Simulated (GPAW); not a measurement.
# Counting the atoms in a cell of Ag

Silver (Ag) in the cubic space group Fm3̄m, with a = 4.147 Å. This is the relaxed structure, by PBE in GPAW.

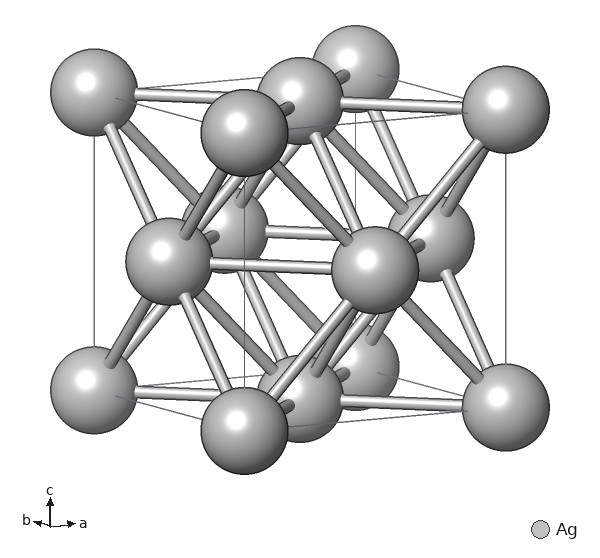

An atom on a face belongs half to this cell, one on an edge a quarter and one at a corner an eighth, since the neighbouring cells share it. That gives:

```
element        place  drawn  share of each  atoms
     Ag  at a corner      8            1/8      1
     Ag    on a face      6            1/2      3
```

So the cell holds 4 Ag.

Its volume is 71.32 Å³ and the atoms in it weigh 431.47 u, so the density is 431.47 × 1.6605 / 71.32 = 10.05 g/cm³.

The relaxed cell's volume is 4.6 % larger than the measured one.

Measured cost: 24 s on 4 MPI ranks of Arm Neoverse V1, shared host (GPAW, relaxation, PBE, Ag, 1 atom, k-mesh 14×14×14, cutoff 700 eV).
